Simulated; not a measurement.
# How settings change the result for generalised stacking fault on (110) of BePd (80 atoms), part 3 of 3

One fixed geometry of generalised stacking fault on (110) of BePd (80 atoms) is solved on a ladder of settings. A setting counts as converged where the r.m.s. difference of forces stays under 1 % of the r.m.s. force.

Kohn-Sham DFT, PBE, PAW (set soft_2), plane waves.

The cell: 40 Be and 40 Pd. The cell is under 6 Å thick along one periodic direction. The host structure and its lattice constant were typed by rule, without a check against the phase diagram.

So far. Step 6 (Support functions medium): Forces differ from the reference by 0.73 meV/Å r.m.s., 0.17 % of their size, well within a tolerance of 1 %; the energy by -1.6 meV/atom and the pressure by +0.025 GPa. It took 2.8 min and 14 cycles; the reference's time can't be set against it, since the two runs asked for unlike analyses. Step 7 (Γ point alone): Forces differ from the reference by 175 meV/Å r.m.s., 41 % of their size, far over a tolerance of 1 %; the energy by +276 meV/atom and the pressure by +3.1 GPa.

## Step 10: Structure statistics

These statistics describe the geometry on which the runs were made.

Density 8.61 g/cm³, 11.13 Å³ an atom.

Pair distribution functions g(r), in bins of 0.2 Å:

| r (Å) | total | Be-Be | Be-Pd | Pd-Pd |
| --- | --- | --- | --- | --- |
| 2.00 | 0.21 | 0.00 | 0.42 | 0.00 |
| 2.20 | 0.00 | 0.00 | 0.00 | 0.00 |
| 2.40 | 5.67 | 0.00 | 11.39 | 0.00 |
| 2.60 | 0.00 | 0.00 | 0.00 | 0.00 |
| 2.80 | 3.12 | 6.27 | 0.00 | 6.27 |
| 3.00 | 0.29 | 0.40 | 0.19 | 0.40 |
| 3.20 | 0.00 | 0.00 | 0.00 | 0.00 |
| 3.40 | 0.16 | 0.31 | 0.00 | 0.31 |
| 3.60 | 0.00 | 0.00 | 0.00 | 0.00 |
| 3.80 | 0.06 | 0.00 | 0.12 | 0.00 |
| 4.00 | 3.09 | 6.20 | 0.00 | 6.20 |
| 4.20 | 0.04 | 0.08 | 0.00 | 0.08 |
| 4.40 | 0.35 | 0.18 | 0.52 | 0.18 |
| 4.60 | 4.36 | 0.08 | 8.61 | 0.12 |
| 4.80 | 1.35 | 2.69 | 0.02 | 2.67 |
| 5.00 | 0.24 | 0.07 | 0.42 | 0.06 |
| 5.20 | 0.00 | 0.00 | 0.00 | 0.00 |
| 5.40 | 0.12 | 0.24 | 0.00 | 0.24 |
| 5.60 | 0.97 | 1.55 | 0.41 | 1.51 |
| 5.80 | 0.07 | 0.12 | 0.00 | 0.16 |
| 6.00 | 0.20 | 0.20 | 0.19 | 0.20 |
| 6.20 | 4.22 | 3.58 | 4.77 | 3.79 |
| 6.40 | 0.71 | 1.34 | 0.17 | 1.14 |
| 6.60 | 0.16 | 0.33 | 0.00 | 0.33 |
| 6.80 | 1.74 | 3.10 | 0.34 | 3.16 |
| 7.00 | 0.38 | 0.80 | 0.00 | 0.73 |
| 7.20 | 0.81 | 0.09 | 1.55 | 0.07 |
| 7.40 | 1.78 | 0.38 | 3.17 | 0.40 |

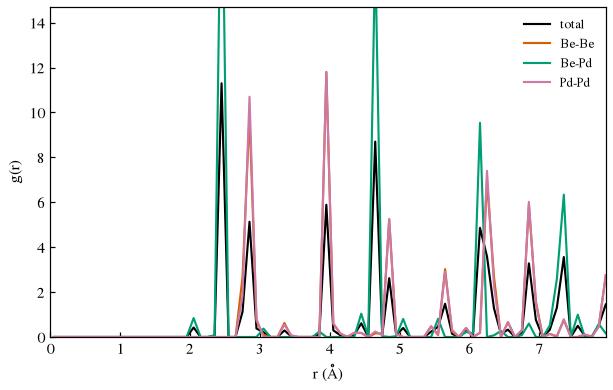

Pair distribution functions, with peaks cut at 14.

Bonds by pair of elements; cutoffs follow the first minimum of g(r), held within bounds set by covalent radii, and pairs that aren't listed don't count as bonded (cutoffs were set anew for this text, so counts can differ from the run's own analysis):

| pair A-B | cutoff (Å) | bonds | mean length (Å) | spread (Å) | shortest (Å) | B about A | A about B |
| --- | --- | --- | --- | --- | --- | --- | --- |
| Be-Be | 2.98 | 118 | 2.82 | 0.036 | 2.77 | 5.9 | 5.9 |
| Be-Pd | 2.72 | 312 | 2.43 | 0.063 | 2.01 | 7.8 | 7.8 |
| Pd-Pd | 3.16 | 120 | 2.82 | 0.04 | 2.78 | 6 | 6 |

How many atoms have how many bonded neighbours:

| element | mean | 12 | 13 | 14 |
| --- | --- | --- | --- | --- |
| Be | 13.7 | 4 | 4 | 32 |
| Pd | 13.8 | 0 | 8 | 32 |

By these cutoffs 80 % of Be atoms have 14 and 80 % of Pd atoms have 14 bonded neighbours.

The surroundings of Be3, which bears the longest force, nearest first, numbered as they follow in the input and with coordinates relative to it.

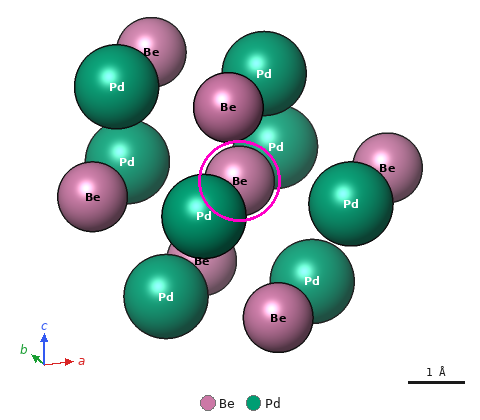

The atoms of the table, within 3.1 Å (arrows a, b, c point along x, y, z); some may hide others; the central atom is ringed.

| atom | x | y | z | distance (Å) | bonds | Fx | Fy | Fz (eV/Å) |
| --- | --- | --- | --- | --- | --- | --- | --- | --- |
| Be3 | 0.00 | 0.00 | 0.00 | 0.00 | 13 | -0.66 | 0.10 | -2.25 |
| Pd2 | 0.48 | 0.01 | 1.95 | 2.01 | 13 | 0.59 | -0.02 | 1.41 |
| Pd78 | -1.40 | -1.97 | -0.01 | 2.41 | 13 | -0.64 | -0.05 | -1.22 |
| Pd80 | 1.40 | -1.98 | -0.04 | 2.43 | 13 | -0.35 | 0.09 | -0.82 |
| Pd64 | 1.39 | 0.01 | -2.00 | 2.44 | 14 | 0.28 | 0.07 | -0.15 |
| Pd74 | -1.41 | 2.00 | -0.03 | 2.45 | 13 | -0.41 | 0.08 | -1.00 |
| Pd76 | 1.42 | 2.00 | -0.02 | 2.46 | 13 | -0.59 | 0.02 | -0.98 |
| Pd62 | -1.40 | 0.02 | -2.02 | 2.46 | 14 | -0.17 | -0.02 | -0.01 |
| Be1 | -2.80 | 0.02 | -0.03 | 2.80 | 12 | -0.58 | -0.04 | -1.77 |
| Be79 | 0.02 | -1.96 | -2.03 | 2.82 | 14 | -0.22 | -0.08 | 0.02 |
| Be1 | 2.83 | 0.02 | -0.03 | 2.83 | 12 | -0.58 | -0.04 | -1.77 |
| Be75 | 0.01 | 2.00 | -2.01 | 2.84 | 14 | -0.09 | 0.01 | -0.01 |
| Be17 | -0.93 | -1.97 | 1.98 | 2.94 | 13 | 0.56 | -0.01 | 1.93 |
| Be9 | -0.96 | 2.00 | 1.96 | 2.96 | 13 | 0.61 | 0.05 | 1.92 |
| Pd4 | -2.34 | 0.01 | 1.98 | 3.06 | 13 | 0.47 | 0.04 | 0.93 |

The column of bonds counts only the pairs Be-Be within 2.98 Å, Be-Pd within 2.72 Å, Pd-Pd within 3.16 Å; other neighbours, such as metal atoms beside each other in a compound, aren't counted, and periodic images can show an atom twice.

## Step 11: What came out

- free energy per atom: -3533.3458 eV/atom
- density: 8.611 g/cm³
- pressure: 4.766 GPa
- r.m.s. force component: 0.4284 eV/Å
- wall time of the 6 DFT runs: 11 min

What this shows: Tightening the reference moves its forces by 0.025 % with a cutoff of 500 eV, within the tolerance. No finished run tests a denser k-mesh on its own, so convergence there is open, and in a cell without a clear gap sampling can be the largest error. Of the other numerical variants, support functions low (0.17 %) and support functions medium (0.17 %) stay within 1 % of the reference; Γ point alone (41 %) lies over 1 %. The change to functional PBEsol moves the forces by 9.0 meV/Å r.m.s. (2.1 %). At 80 atoms the fastest of the runs at a preset level, support functions low, takes roughly 1.5 times the time of plane waves (whose run also made extra analyses, so the like-for-like ratio is larger), in 14 SCF cycles against 8. Differences between support functions and plane waves include what basis error the plane-wave run still has.

83 levels are partly filled, by over 2 % (on the run's k-points), as in a metal. Forces differ by site in this geometry: Pd atoms with 13 neighbours bear 1.2 eV/Å on average, against 0.14 eV/Å for those with 14. Counting bonds as in the table, 80 % of Be atoms have 14 and 80 % of Pd atoms have 14 bonded neighbours.

**Limits.** The geometry was built by rule, was displaced at random and isn't relaxed at this level: its force components are 0.43 eV/Å r.m.s. The stress is far from hydrostatic: its diagonal is 3.9, 2.9, 7.5 GPa, compression counted positive. The pressure of 4.8 GPa belongs to a cell and atoms that aren't relaxed at this level.

Wall times in the study that this comes from, which may hold more runs than are used here (BePd, 80 atoms), all on 4 threads of Intel Xeon 6975P-C (Granite Rapids), shared host:

| run | level | k-mesh | cutoff | wall time |
| --- | --- | --- | --- | --- |
| SCF and DOS | PBE | 4×3×1 | 420 eV | 1.8 min |
| SCF | PBE, low-accuracy support functions | 4×3×1 | 420 eV | 2.6 min |
| SCF and DOS | PBEsol | 4×3×1 | 420 eV | 1.7 min |
| SCF and DOS | PBE | 4×3×1 | 500 eV | 2.4 min |
| SCF | PBE, medium-accuracy support functions | 4×3×1 | 420 eV | 2.8 min |
| SCF and DOS (altered settings) | PBE | 1×1×1 | 420 eV | 8.4 s |

[Hosts, paths, dates, database ids (printed as entryN), source tags and the programs' standing remarks are cut or masked in the printed files.]
